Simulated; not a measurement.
## Geometry relaxation, with input and output: Ir (part 1 of 2)

Ir (slab, 3 atoms in the cell), computed with DFT PBEsol, scalar-relativistic, plane waves, PAW, PAW set soft_1, no spin polarisation.

The structure derives from an entry of the Crystallography Open Database. The input holds or restrains some coordinates. Forces given for the steps count only the free coordinates. Figures and captions count atoms from 1; the log counts them from 0 in places.

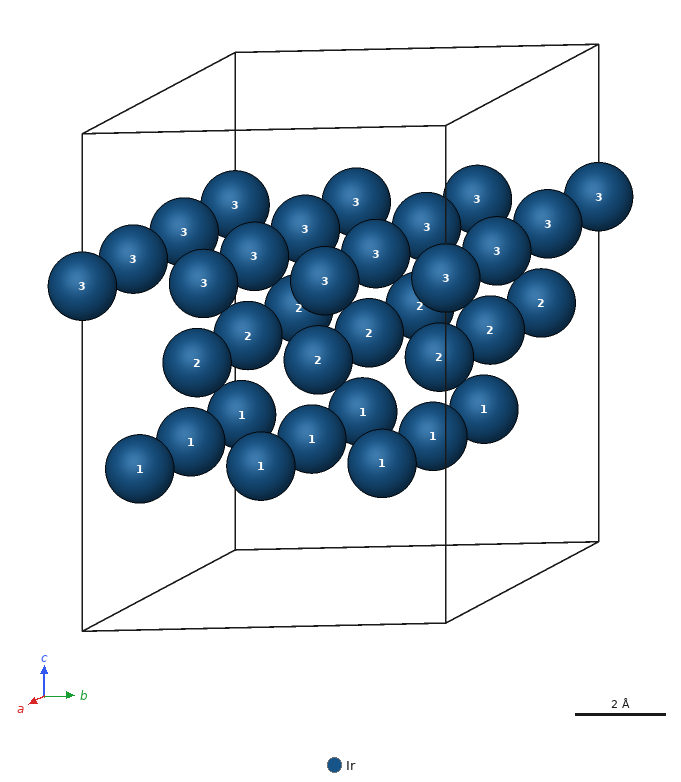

**Figure 1.** The starting structure (spheres-only view of the 3 × 3 repeat of the cell, with the vacuum cut short, seen slightly off an axis; atoms are numbered from 1 in the order of the input). An atom can appear more than once, as a periodic image.

**Results in brief**

| quantity | value |
| --- | --- |
| outcome | converged under the restraints of the input |
| electrons treated | 51 |
| free energy | −35399.1855 eV |
| work function, top face | 5.45 eV |
| work function, bottom face | 5.45 eV |
| Fermi energy | 5.810 eV |
| gap on the k-point mesh | none (metallic) |
| final volume | 117.02 Å³ |
| work function (upper face) | 5.45 eV |
| largest force (length of the vector) at the end, held atoms and coordinates included | 0.001 eV/Å |
| hardware | 1 thread of Arm Neoverse V1, 24 GiB of memory available, shared host |
| wall time | 26 s |
| peak memory | 0.34 GiB |

**Remarks**

Warnings of the run: the PAW datasets were made with another functional. Spin–orbit coupling is left out, which matters for Ir.

**The input**
```yaml
crystal:
  lattice:
    - [2.7082563871, 0.0, 0.0]
    - [-1.3541281936, 2.3454188312, 0.0]
    - [0.0, 0.0, 18.4225641607]
  atoms:
    - { symbol: Ir, position: [0.6666666667, 0.3333333333, 0.3799688219] }
    - { symbol: Ir, position: [0.3333333333, 0.6666666667, 0.5] }
    - { symbol: Ir, position: [0.0, 0.0, 0.6200311781] }
basis:
  ecutwfc: 420
kpoints:
  mp_grid: { grid: [12, 12, 1] }
hamiltonian:
  xc: pbesol
  pseudopotentials: { kind: paw, paw: { folder: soft_1 } }
scf:
  occupations: { method: gaussian, width: 0.1 }
output:
  forces: true
  eigenvalues: true
relax:
  adjacent_minimum: "off"
  f_tol: 0.03
  max_steps: 50
  constraints: [{ sites: [0] }]
efield:
  axis: 3
  dipole_correction: true
  ramp_width: 0.04
```

Command:
```bash
dft run input.yaml --threads 1 --pin off --max-ram 3072MiB --backend cpu --events-out ev --progress --plain --runs-dir out
```

**Output**
```
Warning: [file] the record states the generating functional pbe (its physics header spells it `PBE`), which answers neither for hamiltonian.xc's functional nor for the pbesol family's — results may be inconsistent (PPs are generated against a specific XC)
Engine: dft, aarch64-unknown-linux-gnu
Pseudopotentials: kind: paw
Pseudopotential: Ir, paw, valence charge 17, recommended cutoff 420 eV (normal), [file]
Functional definition: PBEsol
  exchange = pbesol_x
  correlation = pbesol_c
Crystal: 3 atoms, lattice volume = 117.020 Å³
Basis set: ecut = 420 eV, 2311 PW (Γ), exchange–correlation on 40×40×250 points (8 copies of the dense FFT grid, shifted against one another)
Bands: 31, of which v1, the nominal top of the filled ones, is band 26 counted from 1 (25 counted from 0)
Symmetry: 6 space group operations
k-points: 19 of 144 (time reversal used)
Non-local potential: Ir, projectors of the file, l = 0: 3, l = 1: 2, l = 2: 2, l = 3: 1
PAW form: soft (Blöchl's): semilocal exchange-correlation on the pseudo side does not see the compensation charge
PAW frozen core: Ir, regenerated for the run's functional, and the local potential with it (the file was generated under x = pbe(κ = 0.804, μ = 0.2195149727645171), c = pbe(β = 0.06672455060314922))
PAW one-centre angular grid: Ir, 590 points (default); XC on 64 Gauss nodes
Initial density: superposition of atomic densities (neutral atoms: chi_scale 0, normalization atom)
Initial wavefunctions: pseudopotential atomic-orbital guess
Functional: x = pbesol(κ = 0.804, μ = 0.12345679012345678), c = pbesol(β = 0.046)
SCF iter   1: F=—  HF=-35399.616393 eV  |F-HF|=—  |Δ(HF+E_count)|=         —  Δρ=3.23e-2  dr2=1.67e0  ethr=3.10e-3  p=0.000 e·Å  D=3.85e-14 V/Å  ΔV_dip=-0.00 eV  dr2_dipole=6.44e-6  V_vac-E_F(+/−)=6.64/6.64 eV  ⟨swp⟩=8.4  Hψ=2945  notcnv=0
efield: sawtooth ramp at fractional position 0.9800 (placed from the atoms, in the widest stretch of the axis that holds none; the zero of the levels goes with the place), width 0.0400; the density the first Hamiltonian is built on has a dipole p = 0.000 e·Å; the dipole correction subtracts the counter field D = 3.85e-14 V/Å, which shifts the + side's vacuum level by -0.00 eV against the − side's; the planar-averaged density in the ramp window peaks in size at 2.7e-6 e/Å³
preconditioner: auto → LDOS  [insulator: Δε(μ)=0.146 eV  Ē_g=6.502 eV  σ=0.100 eV  W_gap=0.60  n_scr=12 (ndim 8)  ℏωp=17.8 eV  f_vac=0.555  D(μ)=3.26/eV (n_scr^D=12)  ε∞_Penn≈8.5  β→1.0]
SCF iter   2: F=—  HF=-35399.750146 eV  |F-HF|=—  |Δ(HF+E_count)|=   1.34e-1  Δρ=3.35e-2  dr2=2.30e0  ethr=3.10e-3  p=0.000 e·Å  D=3.39e-4 V/Å  ΔV_dip=-0.01 eV  dr2_dipole=4.92e-5  V_vac-E_F(+/−)=5.34/5.35 eV  ⟨swp⟩=3.2  Hψ=1562  notcnv=0  defer=9
SCF iter   3: F=—  HF=-35399.141455 eV  |F-HF|=—  |Δ(HF+E_count)|=   6.09e-1  Δρ=3.67e-3  dr2=1.52e-2  ethr=3.10e-3  p=-0.000 e·Å  D=-1.60e-4 V/Å  ΔV_dip=0.00 eV  dr2_dipole=1.43e-6  V_vac-E_F(+/−)=5.80/5.80 eV  ⟨swp⟩=2.3  Hψ=1063  notcnv=0  defer=9
SCF iter   4: F=—  HF=-35399.137345 eV  |F-HF|=—  |Δ(HF+E_count)|=   4.11e-3  Δρ=1.08e-3  dr2=1.51e-3  ethr=2.97e-5  p=0.000 e·Å  D=8.80e-5 V/Å  ΔV_dip=-0.00 eV  dr2_dipole=7.09e-8  V_vac-E_F(+/−)=5.62/5.62 eV  ⟨swp⟩=2.9  Hψ=1304  notcnv=0  defer=9
SCF iter   5: F=—  HF=-35399.137448 eV  |F-HF|=—  |Δ(HF+E_count)|=   1.03e-4  Δρ=4.14e-4  dr2=4.80e-4  ethr=2.95e-6  p=-0.000 e·Å  D=-1.41e-4 V/Å  ΔV_dip=0.00 eV  dr2_dipole=2.53e-8  V_vac-E_F(+/−)=5.57/5.57 eV  ⟨swp⟩=3.2  Hψ=1273  notcnv=0  defer=9
SCF iter   6: F=—  HF=-35399.137524 eV  |F-HF|=—  |Δ(HF+E_count)|=   7.58e-5  Δρ=2.80e-4  dr2=3.37e-4  ethr=9.42e-7  p=0.000 e·Å  D=1.77e-4 V/Å  ΔV_dip=-0.00 eV  dr2_dipole=1.15e-7  V_vac-E_F(+/−)=5.53/5.53 eV  ⟨swp⟩=2.2  Hψ=870  notcnv=0  defer=9
SCF iter   7: F=—  HF=-35399.137465 eV  |F-HF|=—  |Δ(HF+E_count)|=   5.86e-5  Δρ=8.51e-5  dr2=2.37e-5  ethr=6.60e-7  p=-0.000 e·Å  D=-9.13e-6 V/Å  ΔV_dip=0.00 eV  dr2_dipole=1.86e-8  V_vac-E_F(+/−)=5.52/5.52 eV  ⟨swp⟩=2.1  Hψ=862  notcnv=0  defer=9
SCF iter   8: F=-35399.137464 eV  HF=-35399.137464 eV  |F-HF|=2.48e-7  |Δ(HF+E_count)|=   1.49e-6  Δρ=2.23e-5  dr2=1.26e-6  ethr=4.41e-8  p=0.000 e·Å  D=1.23e-5 V/Å  ΔV_dip=-0.00 eV  dr2_dipole=1.66e-10  V_vac-E_F(+/−)=5.51/5.51 eV  ⟨swp⟩=12.1  Hψ=2960  notcnv=0
SCF 1 converged in 8 iterations: F = -35399.137464 eV  dr2 = 1.26e-6
  greatest PAW one-centre occupation: 1.000 electrons in one spin orbital (limit 2), on the Ir atom at site 1 (counted from 0), in its partial waves of l = 0
relax step   1: F+E_penalty+E_count = -35399.13746367 eV  Δ(F+E_penalty+E_count) = +0.000e0 eV  max|allowed force component| = 7.410e-1 eV/Å  Δτ_max = 0.0000 Å  (8 SCF iters, dr2 threshold 2.25e-5 eV, accepted)
Initial density: handed on by an earlier stage of this run
Initial wavefunctions: those handed on with the density
iter 1 solved again at ethr=1.99e-3 eV; its pass at ethr=3.10e-3 eV (dr2=1.01e0 eV) is discarded
SCF iter   1: F=—  HF=-35399.195687 eV  |F-HF|=—  |Δ(HF+E_count)|=         —  Δρ=1.35e-2  dr2=1.00e0  ethr=1.99e-3  p=0.000 e·Å  D=1.25e-5 V/Å  ΔV_dip=-0.00 eV  dr2_dipole=3.38e-1  V_vac-E_F(+/−)=5.45/5.45 eV  ⟨swp⟩=1.3  Hψ=2761  notcnv=0  defer=3
efield: sawtooth ramp at fractional position 0.9800 (handed on by an earlier solve), width 0.0400; the density the first Hamiltonian is built on has a dipole p = 0.000 e·Å; the dipole correction subtracts the counter field D = 1.25e-5 V/Å, which shifts the + side's vacuum level by -0.00 eV against the − side's; the planar-averaged density in the ramp window peaks in size at 4.7e-6 e/Å³
preconditioner: auto → LDOS  [metal: Δε(μ)=0.090 eV  Ē_g=6.600 eV  σ=0.100 eV  W_gap=0.41  n_scr=12 (ndim 8)  ℏωp=17.8 eV  f_vac=0.572  D(μ)=3.59/eV (n_scr^D=12)  β→1.0]
SCF iter   2: F=—  HF=-35399.174713 eV  |F-HF|=—  |Δ(HF+E_count)|=   2.10e-2  Δρ=4.77e-3  dr2=4.81e-2  ethr=1.96e-3  p=0.001 e·Å  D=1.54e-3 V/Å  ΔV_dip=-0.03 eV  dr2_dipole=3.89e-3  V_vac-E_F(+/−)=5.34/5.37 eV  ⟨swp⟩=2.0  Hψ=779  notcnv=0  defer=3
SCF iter   3: F=—  HF=-35399.167620 eV  |F-HF|=—  |Δ(HF+E_count)|=   7.09e-3  Δρ=1.98e-3  dr2=1.05e-2  ethr=9.43e-5  p=0.000 e·Å  D=5.73e-4 V/Å  ΔV_dip=-0.01 eV  dr2_dipole=8.96e-5  V_vac-E_F(+/−)=5.42/5.43 eV  ⟨swp⟩=2.8  Hψ=1183  notcnv=0  defer=6
SCF iter   4: F=—  HF=-35399.165143 eV  |F-HF|=—  |Δ(HF+E_count)|=   2.48e-3  Δρ=4.01e-4  dr2=4.50e-4  ethr=2.05e-5  p=0.001 e·Å  D=1.33e-3 V/Å  ΔV_dip=-0.02 eV  dr2_dipole=5.72e-6  V_vac-E_F(+/−)=5.40/5.42 eV  ⟨swp⟩=2.3  Hψ=942  notcnv=0  defer=9
SCF iter   5: F=—  HF=-35399.165083 eV  |F-HF|=—  |Δ(HF+E_count)|=   6.02e-5  Δρ=1.44e-4  dr2=3.78e-5  ethr=8.82e-7  p=0.000 e·Å  D=5.35e-4 V/Å  ΔV_dip=-0.01 eV  dr2_dipole=8.80e-6  V_vac-E_F(+/−)=5.41/5.42 eV  ⟨swp⟩=3.0  Hψ=1119  notcnv=0  defer=9
SCF iter   6: F=-35399.165099 eV  HF=-35399.165099 eV  |F-HF|=3.25e-7  |Δ(HF+E_count)|=   1.66e-5  Δρ=5.28e-5  dr2=6.31e-6  ethr=6.73e-8  p=0.000 e·Å  D=1.40e-4 V/Å  ΔV_dip=-0.00 eV  dr2_dipole=7.16e-7  V_vac-E_F(+/−)=5.41/5.42 eV  ⟨swp⟩=11.5  Hψ=2906  notcnv=0
SCF 2 converged in 6 iterations: F = -35399.165099 eV  dr2 = 6.31e-6
relax step   2: F+E_penalty+E_count = -35399.16509889 eV  Δ(F+E_penalty+E_count) = -2.764e-2 eV  max|allowed force component| = 6.856e-1 eV/Å  Δτ_max = 0.1960 Å  (6 SCF iters, dr2 threshold 3.43e-5 eV, accepted)
SCF iter   1: F=—  HF=-35399.193217 eV  |F-HF|=—  |Δ(HF+E_count)|=         —  Δρ=5.32e-3  dr2=1.61e-1  ethr=2.32e-3  p=0.000 e·Å  D=1.39e-4 V/Å  ΔV_dip=-0.00 eV  dr2_dipole=5.34e-2  V_vac-E_F(+/−)=5.44/5.44 eV  ⟨swp⟩=4.3  Hψ=1483  notcnv=0  defer=10
efield: sawtooth ramp at fractional position 0.9800 (handed on by an earlier solve), width 0.0400; the density the first Hamiltonian is built on has a dipole p = 0.000 e·Å; the dipole correction subtracts the counter field D = 1.39e-4 V/Å, which shifts the + side's vacuum level by -0.00 eV against the − side's; the planar-averaged density in the ramp window peaks in size at 1.7e-6 e/Å³
preconditioner: auto → LDOS  [metal: Δε(μ)=0.084 eV  Ē_g=6.459 eV  σ=0.100 eV  W_gap=0.45  n_scr=12 (ndim 8)  ℏωp=17.8 eV  f_vac=0.566  D(μ)=4.06/eV (n_scr^D=14)  β→1.0]
SCF iter   2: F=—  HF=-35399.188745 eV  |F-HF|=—  |Δ(HF+E_count)|=   4.47e-3  Δρ=2.76e-3  dr2=1.16e-2  ethr=3.17e-4  p=0.001 e·Å  D=1.04e-3 V/Å  ΔV_dip=-0.02 eV  dr2_dipole=3.54e-5  V_vac-E_F(+/−)=5.45/5.47 eV  ⟨swp⟩=2.1  Hψ=935  notcnv=0  defer=10
SCF iter   3: F=—  HF=-35399.186033 eV  |F-HF|=—  |Δ(HF+E_count)|=   2.71e-3  Δρ=9.14e-4  dr2=2.86e-3  ethr=2.28e-5  p=0.001 e·Å  D=8.22e-4 V/Å  ΔV_dip=-0.02 eV  dr2_dipole=1.06e-5  V_vac-E_F(+/−)=5.43/5.44 eV  ⟨swp⟩=3.0  Hψ=1132  notcnv=0  defer=10
SCF iter   4: F=—  HF=-35399.185411 eV  |F-HF|=—  |Δ(HF+E_count)|=   6.22e-4  Δρ=2.03e-4  dr2=1.03e-4  ethr=5.61e-6  p=0.000 e·Å  D=8.93e-5 V/Å  ΔV_dip=-0.00 eV  dr2_dipole=7.33e-6  V_vac-E_F(+/−)=5.44/5.44 eV  ⟨swp⟩=2.5  Hψ=941  notcnv=0  defer=10
SCF iter   5: F=-35399.185409 eV  HF=-35399.185415 eV  |F-HF|=6.02e-6  |Δ(HF+E_count)|=   3.59e-6  Δρ=8.36e-5  dr2=1.67e-5  ethr=5.76e-8  p=0.000 e·Å  D=1.30e-4 V/Å  ΔV_dip=-0.00 eV  dr2_dipole=4.31e-7  V_vac-E_F(+/−)=5.44/5.45 eV  ⟨swp⟩=9.9  Hψ=3424  notcnv=0
SCF 3 converged in 5 iterations: F = -35399.185409 eV  dr2 = 1.67e-5
relax step   3: F+E_penalty+E_count = -35399.18540869 eV  Δ(F+E_penalty+E_count) = -2.031e-2 eV  max|allowed force component| = 6.249e-2 eV/Å  Δτ_max = 0.0691 Å  (5 SCF iters, dr2 threshold 2.94e-5 eV, accepted)
```
